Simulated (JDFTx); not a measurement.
**A series of single points on InAs**

System: InAs (F-43m, 2 atoms in the cell).
Method: Kohn-Sham DFT of a periodic cell, PBEsol, PseudoDojo-SR-PBEsol-0.4.1-standard, no spin polarisation (JDFTx 1.7.0 (patched build)).

The 7 runs differ only in the geometry, by an even scaling of the cell at fixed fractional positions. The structure derives from an entry of the Crystallography Open Database.

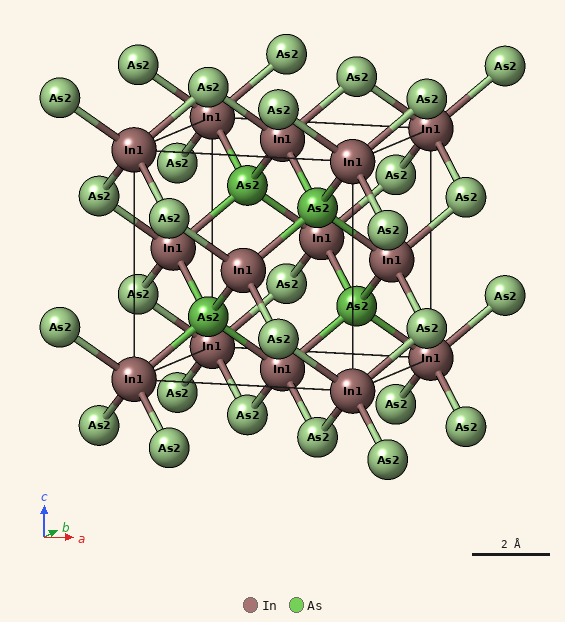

Figure 1. The structure of run 4 (ball-and-stick view of the cell 4 times as large as that of the calculation, set on its symmetry axes, seen slightly off an axis; neighbours outside the cell are drawn fainter; atoms are numbered from 1 in the order of the input). An atom can appear more than once, as a periodic image.

**Input of run 4**
```
lattice \
    0.0000000000     5.7031934441     5.7031934441 \
    5.7031934441     0.0000000000     5.7031934441 \
    5.7031934441     5.7031934441     0.0000000000
coords-type Lattice
ion In     0.0000000000     0.0000000000     0.0000000000 1
ion As     0.7500000000     0.7500000000     0.7500000000 1

ion-species pseudo/In.upf
ion-species pseudo/As.upf
elec-cutoff 42 336
elec-ex-corr gga-PBEsol
kpoint-folding 8 8 8
elec-smearing Fermi 0.0018374661
elec-n-bands 21
electronic-SCF nIterations 100 energyDiffThreshold 1e-09
electronic-minimize nIterations 30 energyDiffThreshold 1e-7
forces-output-coords Cartesian

dump-name run.$VAR
dump End Ecomponents EigStats BandEigs Kpoints Forces Stress
```

Command:
```bash
jdftx -c 1 -i InAs.in -o InAs.out
```

Run 6 differs from it as follows:
```diff
-    0.0000000000     5.7031934441     5.7031934441 \
-    5.7031934441     0.0000000000     5.7031934441 \
-    5.7031934441     5.7031934441     0.0000000000
+    0.0000000000     5.7782440697     5.7782440697 \
+    5.7782440697     0.0000000000     5.7782440697 \
+    5.7782440697     5.7782440697     0.0000000000
```

**Results, with one run withheld**

| run | volume per atom (Å³) | free energy per atom, from the lowest run given (meV) | pressure (GPa) |
| --- | --- | --- | --- |
| 1 | 25.840 | 42.02 | 6.10 |
| 2 | 26.389 | 23.96 | 4.44 |
| 3 | 26.939 | 11.29 | 2.95 |
| 4 | 27.489 | 3.47 | 1.62 |
| 5 | 28.039 | 0.00 | 0.42 |
| 6 | 28.588 | ? | ? |
| 7 | 29.138 | 4.31 | −1.61 |

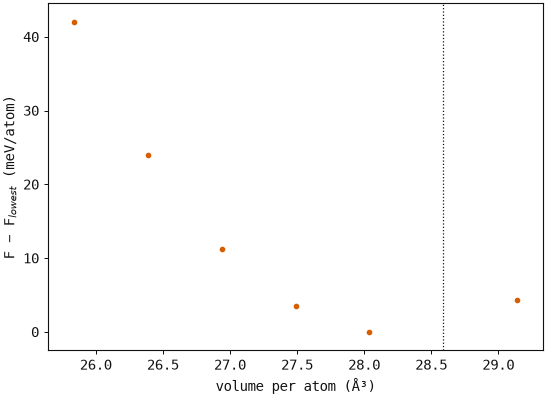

Figure 2. Free energy per atom of the runs given; the dotted line marks run 6.

Estimate the energy of run 6 from the others.

A cubic polynomial in V^(−2/3) (the Birch–Murnaghan form), fitted to the 6 runs given, misses them by under 0.01 meV per atom. With x = V^(−2/3) − 0.11038 Å⁻², it reads F = 6.054 + 4946.9 x + 9.7374e+05 x² + 2.8925e+06 x³ (meV per atom). At run 6 it gives 0.41 meV per atom, and the run itself gives 0.42. The slope of the fit gives a pressure −dF/dV of −0.65 GPa there, and the run prints −0.65 GPa. The fit has its minimum at 28.249 Å³ per atom, where V d²F/dV² gives 55.8 GPa: the bulk modulus at this level, since symmetry fixes the shape and the positions.

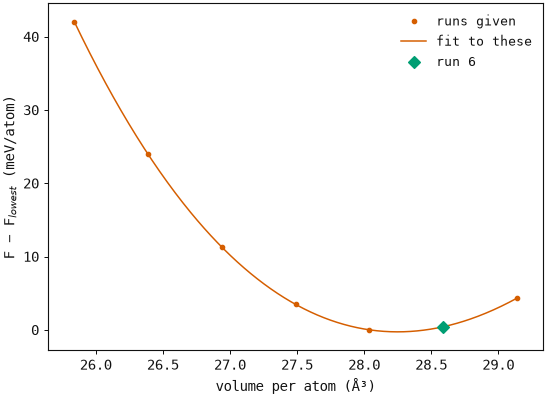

Figure 3. The fit and the withheld run.

**Some lines of the output (run 6)**
```
[...]
unit cell volume = 385.849
     Etot =     -152.6428832244794194
        F =     -152.6429039121020992
	HOMO-LUMO gap: +0.029563
	Optical gap  : +0.041448 at state 1 ( [ +0.000000 +0.000000 +0.125000 ] spin 0 )
```

Cost: 7 timed runs behind this (PBEsol equation of state; inputs of 2 atoms) took 2.3 to 3 min of wall time each (median 2.7 min), on one thread of Intel Xeon Platinum 8375C (Ice Lake). The hosts were shared with other jobs.
